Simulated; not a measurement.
# Neighbours in CsCdBr₃, shell by shell

CsCdBr₃ in the hexagonal space group P6₃/mmc, with a = 7.427 Å and c = 6.523 Å. This is the relaxed structure, by LDA.

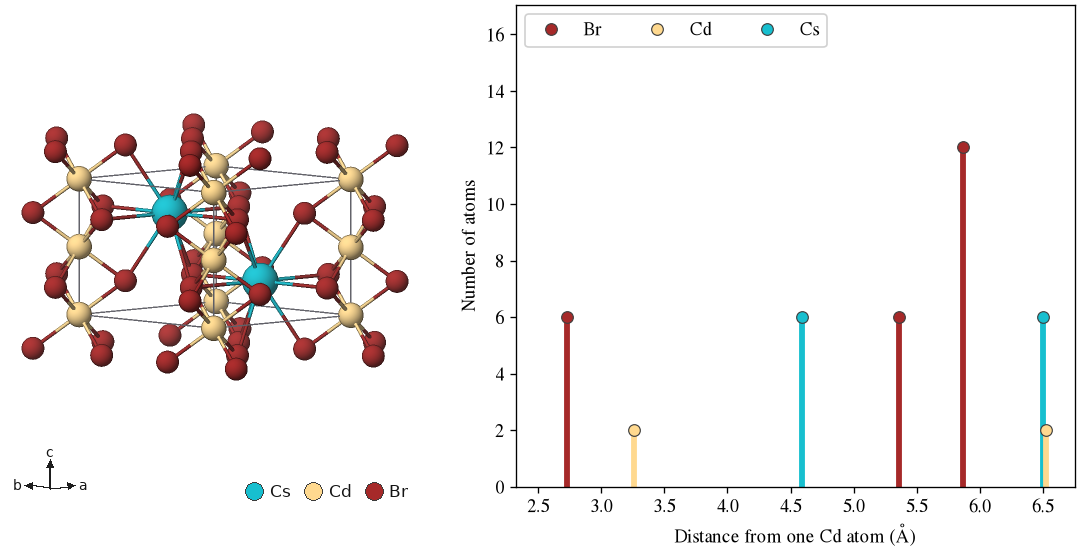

Counting outward from one Cd, the atoms come in shells: 6 Br at 2.73 Å, 2 Cd at 3.26 Å, 6 Cs at 4.59 Å and 6 Br at 5.36 Å. These are the distances at which a pair distribution function of the crystal peaks. The nearest other Cd atoms lie 3.26 Å away, 1.19 times as far as the first shell.

| distance (Å) | element | atoms |
| --- | --- | --- |
| 2.730 | Br | 6 |
| 3.262 | Cd | 2 |
| 4.588 | Cs | 6 |
| 5.360 | Br | 6 |
| 5.870 | Br | 12 |
| 6.506 | Cs | 6 |
| 6.523 | Cd | 2 |

Run time: 86 s on 1 thread of Arm Neoverse V1, shared host (cell relaxation, LDA, CsCdBr3, 10 atoms, k-mesh 4×4×4, cutoff 420 eV).
